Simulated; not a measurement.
**C2H4B2O: one molecule under many settings**

How do the results and run time of C2H4B2O respond when the settings are drawn wide?

Method: the settings change from run to run; program: unnamed code, Gaussian basis.

## 1. The molecule

An earlier PBE0-D4 in a triple-zeta def2 set relaxation fixed the geometry.

SMILES `BC#CBO`, 9 atoms, charge 0, spin multiplicity 1.

Atoms are counted from 1 here; the program's logs count them from 0.

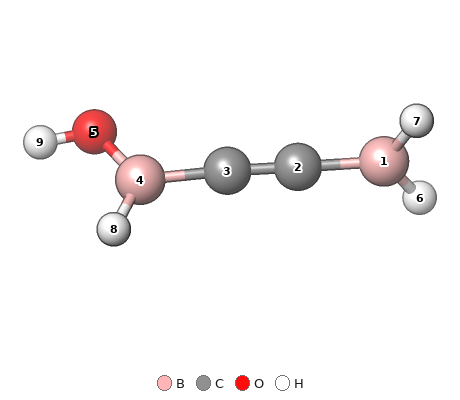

The structure; boron pink, carbon grey, oxygen red, hydrogen white; atoms are numbered from 1 in the order of the file.

## 2. r2SCANh/def2-SVP

This run has multiplicity 3.

Contents of in.yaml:

```yaml
crystal:
  periodic: [false, false, false]
  atoms:
    - {symbol: B, position_ang: [1.290100, -0.110867, 2.188111]}
    - {symbol: C, position_ang: [0.501541, -0.019673, 0.926932]}
    - {symbol: C, position_ang: [-0.135204, 0.047393, -0.113639]}
    - {symbol: B, position_ang: [-0.988582, 0.182058, -1.358655]}
    - {symbol: O, position_ang: [-0.583006, -0.401423, -2.508233]}
    - {symbol: H, position_ang: [1.091930, -1.010001, 2.947892]}
    - {symbol: H, position_ang: [2.115372, 0.716214, 2.432751]}
    - {symbol: H, position_ang: [-2.010821, 0.806644, -1.297215]}
    - {symbol: H, position_ang: [-1.192932, -0.256546, -3.235143]}
basis:
  gaussian: {orbitals: def2-SVP}
magnetization: {spin_polarized: true, initial_magnetization: 2}
hamiltonian: {xc: {name: r2SCANh}}
```

Command:

```bash
$ dft run in.yaml --threads 2 --pin off --events-out ev --progress --plain --max-ram 4352MiB
```

Log:

```text
Functional definition: r2SCANh
  name "r2SCANh"
  cite "Bursch, Neugebauer, Ehlert & Grimme, J. Chem. Phys. 156, 134105 (2022) doi:10.1063/5.0086040"
  cite "Furness, Kaplan, Ning, Perdew & Sun, J. Phys. Chem. Lett. 11, 8208 (2020) doi:10.1021/acs.jpclett.0c02405"
  cite "Furness, Kaplan, Ning, Perdew & Sun, J. Phys. Chem. Lett. 11, 9248 (2020) doi:10.1021/acs.jpclett.0c03077"
  parent r2scan
  parameter a = 0.1
  parameter k0 = 0.174
  parameter k1 = 0.065
  parameter a1 = 4.9479
  exchange = (1 - a)*r2scan_x(k0 = k0, k1 = k1, a1 = a1) + a*exact_x
  correlation = r2scan_c
999 factors; their error is unknown
mean field evaluation 1: about -5521.6603 eV, gradient 3.3e1 eV
mean field evaluation 2: about -5516.4059 eV, gradient 4.9e1 eV
mean field evaluation 4: about -5526.7884 eV, gradient 2.1e0 eV
mean field evaluation 8: about -5526.8219 eV, gradient 1.1e-1 eV
mean field evaluation 16: about -5526.8137 eV, gradient 1.3e-3 eV
mean field evaluation 32: about -5526.7910 eV, gradient 1.4e0 eV
mean field -5526.81368764 eV, -203.1066568121 hartree, gradient 6.4e-6 eV, S^2 2.021479; 4 other end points of the search recorded, 0 dependent functions left out
reference -5526.81369903 eV, -203.1066572305 hartree; 18, 16 occupied and 72, 74 virtual orbitals, 999 factors
Total energy: -5526.81369903 eV, -203.1066572305 hartree
```

Run time: 12 s. Hardware: 2 threads of Arm Neoverse V1, shared host; peak memory 0.32 GiB.

⟨S²⟩ 2.021.

## 3. wB97M-V/6-31G*

Options: charge -1, multiplicity 2, atoms shaken by 0.15 Å, relativity set to scalar.

Contents of in.yaml:

```yaml
crystal:
  periodic: [false, false, false]
  atoms:
    - {symbol: B, position_ang: [1.453015, 0.078921, 2.304374]}
    - {symbol: C, position_ang: [0.228333, -0.008893, 0.816549]}
    - {symbol: C, position_ang: [-0.272166, 0.008053, -0.061187]}
    - {symbol: B, position_ang: [-0.755449, 0.461896, -1.433352]}
    - {symbol: O, position_ang: [-0.527230, -0.520025, -2.814154]}
    - {symbol: H, position_ang: [1.187341, -1.052920, 2.752846]}
    - {symbol: H, position_ang: [2.117294, 0.733154, 2.394848]}
    - {symbol: H, position_ang: [-1.706863, 0.507037, -1.518448]}
    - {symbol: H, position_ang: [-1.262779, -0.302002, -3.234901]}
basis:
  gaussian: {orbitals: "6-31G*"}
total_charge: -1
magnetization: {spin_polarized: true, initial_magnetization: 1}
hamiltonian: {xc: {name: wB97M-V}, pseudopotentials: {relativity: scalar}}
```

Launched as before.

Log, cut to the lines that bear on the results:

```text
Functional definition: wB97M-V
  name "wB97M-V"
  cite "Mardirossian & Head-Gordon, J. Chem. Phys. 144, 214110 (2016) doi:10.1063/1.4952647"
  cite "Becke, J. Chem. Phys. 107, 8554 (1997) doi:10.1063/1.475007"
  cite "Vydrov & Van Voorhis, J. Chem. Phys. 133, 244103 (2010) doi:10.1063/1.3521275"
  # Of w^i u^j: cxij and so on, Table III.
[...]
  gx(w, u) = 1 - cx + cx01*u + cx10*w
  gss(w, u) = css00 + css04*u^4 + css10*w + css20*w^2 + css43*w^4*u^3
  gos(w, u) = cos00 + cos10*w + (cos20 + cos21*u)*w^2 + (cos60 + cos61*u)*w^6
[...]
      + integral(e_c_pw_mod_opposite_spin*gos(b97_w_opposite, b97_u_opposite)) + vv10(b, c)
819 factors; integrals over basis functions are off by at most 7.3e-4 eV
216 factors; integrals over basis functions are off by at most 4.4e-6 eV
[...]
mean field -5527.58111678 eV, -203.1348593125 hartree, gradient 7.7e-6 eV, S^2 0.755124; 2 other end points of the search recorded, 0 dependent functions left out
reference -5527.58114990 eV, -203.1348605297 hartree; 18, 17 occupied and 65, 66 virtual orbitals, 819 factors
Total energy: -5527.58114990 eV, -203.1348605297 hartree
Relativity: scalar
```

Run time: 18 s. Hardware: 2 threads of Arm Neoverse V1, shared host; peak memory 0.33 GiB.

⟨S²⟩ 0.755.

## 4. wB97X-V/cc-pVTZ

This run has a grid of angular degree 47, relativity set to none, the search for lower states set to full.

Contents of in.yaml:

```yaml
crystal:
  periodic: [false, false, false]
  atoms:
    - {symbol: B, position_ang: [1.290100, -0.110867, 2.188111]}
    - {symbol: C, position_ang: [0.501541, -0.019673, 0.926932]}
    - {symbol: C, position_ang: [-0.135204, 0.047393, -0.113639]}
    - {symbol: B, position_ang: [-0.988582, 0.182058, -1.358655]}
    - {symbol: O, position_ang: [-0.583006, -0.401423, -2.508233]}
    - {symbol: H, position_ang: [1.091930, -1.010001, 2.947892]}
    - {symbol: H, position_ang: [2.115372, 0.716214, 2.432751]}
    - {symbol: H, position_ang: [-2.010821, 0.806644, -1.297215]}
    - {symbol: H, position_ang: [-1.192932, -0.256546, -3.235143]}
basis:
  gaussian: {orbitals: cc-pVTZ, final_grid: {core_spheres: 20, valence_spheres: 16, degree: 47}}
hamiltonian: {xc: {name: wB97X-V}, pseudopotentials: {relativity: none}}
scf: {lower_state_search: full}
output: {forces: true}
```

The command is unchanged.

Log, cut to the lines that bear on the results:

```text
Functional definition: wB97X-V
  name "wB97X-V"
  cite "Mardirossian & Head-Gordon, Phys. Chem. Chem. Phys. 16, 9904 (2014) doi:10.1039/C3CP54374A"
  cite "Becke, J. Chem. Phys. 107, 8554 (1997) doi:10.1063/1.475007"
  cite "Vydrov & Van Voorhis, J. Chem. Phys. 133, 244103 (2010) doi:10.1063/1.3521275"
[...]
      + integral(e_c_pw_opposite_spin*poly(b97_u_opposite, cos0, cos1)) + vv10(b, c)
1159 factors; their error is unknown
266 factors; integrals over basis functions are off by at most 1.3e-5 eV
[...]
mean field -5538.36128277 eV, -203.5310231059 hartree, gradient 2.6e-5 eV, S^2 0.000000; 0 other end points of the search recorded, 0 dependent functions left out
[...]
reference -5538.36128065 eV, -203.5310230276 hartree; 17, 17 occupied and 189, 189 virtual orbitals, 1159 factors
Total energy: -5538.36128065 eV, -203.5310230276 hartree
Atom 0 at     1.290100    -0.110867     2.188111 Å, force     0.224489    -0.026717     0.356363 eV/Å
Atom 1 at     0.501541    -0.019673     0.926932 Å, force    -0.396858     0.037686    -0.662311 eV/Å
Atom 2 at    -0.135204     0.047393    -0.113639 Å, force     0.404462    -0.051527     0.630973 eV/Å
Atom 3 at    -0.988582     0.182058    -1.358655 Å, force    -0.296559     0.143408    -0.108759 eV/Å
Atom 4 at    -0.583006    -0.401423    -2.508233 Å, force     0.062512    -0.090437    -0.178877 eV/Å
Atom 5 at     1.091930    -1.010001     2.947892 Å, force    -0.000489     0.009671    -0.010896 eV/Å
Atom 6 at     2.115372     0.716214     2.432751 Å, force    -0.010882    -0.007922    -0.005634 eV/Å
Atom 7 at    -2.010821     0.806644    -1.297215 Å, force     0.007735    -0.009118    -0.015094 eV/Å
Atom 8 at    -1.192932    -0.256546    -3.235143 Å, force     0.005591    -0.005043    -0.005766 eV/Å
Dipole moment:    -0.263913     0.069451    -0.291876 e Å
```

Run time: 9.5 s. Hardware: 2 threads of Arm Neoverse V1, shared host; peak memory 0.51 GiB.

Largest force 0.773 eV/Å, dipole 1.92 D.

## 5. SVWN5/cc-pVTZ

Set apart from the defaults: unrestricted orbitals, atoms shaken by 0.08 Å, a point charge of 0.50 e beside it.

Contents of in.yaml:

```yaml
crystal:
  periodic: [false, false, false]
  atoms:
    - {symbol: B, position_ang: [1.201249, -0.114336, 2.243369]}
    - {symbol: C, position_ang: [0.491586, 0.045073, 0.936219]}
    - {symbol: C, position_ang: [-0.123764, 0.025968, -0.096080]}
    - {symbol: B, position_ang: [-1.002708, 0.197942, -1.156295]}
    - {symbol: O, position_ang: [-0.458099, -0.317183, -2.531888]}
    - {symbol: H, position_ang: [1.171814, -0.950187, 2.857609]}
    - {symbol: H, position_ang: [2.118132, 0.780004, 2.406641]}
    - {symbol: H, position_ang: [-2.003955, 0.889395, -1.368581]}
    - {symbol: H, position_ang: [-1.211697, -0.222620, -3.284161]}
basis:
  gaussian: {orbitals: cc-pVTZ, point_charges: [{charge: 0.50, position_ang: [6.413, -0.396, -0.660]}]}
magnetization: {spin_polarized: true, initial_magnetization: 0}
hamiltonian: {xc: {name: SVWN5}}
output: {forces: true}
```

Launched as before.

Log, cut to the lines that bear on the results:

```text
Functional definition: SVWN5
  name "SVWN5"
  cite "Dirac, Proc. Camb. Phil. Soc. 26, 376 (1930) doi:10.1017/S0305004100016108"
  cite "Slater, Phys. Rev. 81, 385 (1951) doi:10.1103/PhysRev.81.385"
  cite "Vosko, Wilk & Nusair, Can. J. Phys. 58, 1200 (1980) doi:10.1139/p80-159"
[...]
1159 factors; their error is unknown
[...]
mean field -5488.51754168 eV, -201.6992994061 hartree, gradient 5.7e-6 eV, S^2 0.000000; 0 other end points of the search recorded, 0 dependent functions left out
[...]
reference -5488.51758416 eV, -201.6993009670 hartree; 17, 17 occupied and 189, 189 virtual orbitals, 1159 factors
Total energy: -5488.51758416 eV, -201.6993009670 hartree
Atom 0 at     1.201249    -0.114336     2.243369 Å, force     1.795787     5.794647    -4.327647 eV/Å
Atom 1 at     0.491586     0.045073     0.936219 Å, force     1.465829    -0.818672     3.266975 eV/Å
Atom 2 at    -0.123764     0.025968    -0.096080 Å, force     0.243936     0.146605     0.884752 eV/Å
Atom 3 at    -1.002708     0.197942    -1.156295 Å, force    -0.894333    -0.242505    -8.150766 eV/Å
Atom 4 at    -0.458099    -0.317183    -2.531888 Å, force    -3.562734     1.141622     1.383085 eV/Å
Atom 5 at     1.171814    -0.950187     2.857609 Å, force    -0.536381    -4.442701     3.411420 eV/Å
Atom 6 at     2.118132     0.780004     2.406641 Å, force    -1.138061    -0.945422     0.113668 eV/Å
Atom 7 at    -2.003955     0.889395    -1.368581 Å, force     0.367652    -0.550719     0.870833 eV/Å
Atom 8 at    -1.211697    -0.222620    -3.284161 Å, force     2.272694    -0.084551     2.552993 eV/Å
Dipole moment:    -0.364803     0.040903     0.003028 e Å
```

It took 2.5 s on 2 threads of Arm Neoverse V1, shared host.

Largest force 8.203 eV/Å, dipole 1.76 D, ⟨S²⟩ 0.000.

## 6. CCSD/pcseg-2

This run has 1 DIIS vectors.

Contents of in.yaml:

```yaml
crystal:
  periodic: [false, false, false]
  atoms:
    - {symbol: B, position_ang: [1.290100, -0.110867, 2.188111]}
    - {symbol: C, position_ang: [0.501541, -0.019673, 0.926932]}
    - {symbol: C, position_ang: [-0.135204, 0.047393, -0.113639]}
    - {symbol: B, position_ang: [-0.988582, 0.182058, -1.358655]}
    - {symbol: O, position_ang: [-0.583006, -0.401423, -2.508233]}
    - {symbol: H, position_ang: [1.091930, -1.010001, 2.947892]}
    - {symbol: H, position_ang: [2.115372, 0.716214, 2.432751]}
    - {symbol: H, position_ang: [-2.010821, 0.806644, -1.297215]}
    - {symbol: H, position_ang: [-1.192932, -0.256546, -3.235143]}
basis:
  gaussian: {orbitals: pcseg-2}
hamiltonian: {xc: {name: HF}}
correlation: {method: ccsd, diis_vectors: 1}
```

Launched as before.

Log, cut to the lines that bear on the results:

```text
Functional definition: HF
  name "HF"
  cite "Fock, Z. Phys. 61, 126 (1930) doi:10.1007/BF01340294"
  parent pbe
[...]
1224 factors; integrals over basis functions are off by at most 1.0e-3 eV
[...]
mean field -5506.59882350 eV, -202.3637742568 hartree, gradient 6.4e-6 eV, S^2 0.000000; 0 other end points of the search recorded, 0 dependent functions left out
5 core orbitals not correlated: weight in the atoms' cores, before any rotation towards them, 1.000 or more for the frozen orbitals, at most 0.000 for the correlated occupied ones
reference -5506.59882350 eV, -202.3637742568 hartree; 12, 12 occupied and 189, 189 virtual orbitals, 1224 factors
second order -19.41577599 eV of doubles, -0.00000000 eV of singles
cycle   1  -19.52867521 eV  change   -1.1e-1 eV  update   1.1e-1
[...]
cycle  15  -20.21787431 eV  change   -4.3e-6 eV  update   1.8e-5
Total energy: -5526.81669780 eV, -203.1067674334 hartree
```

It took 43 s on 2 threads of Arm Neoverse V1, shared host; peak memory 2.7 GiB.

T1 0.016.

[end of part 1 of 2]
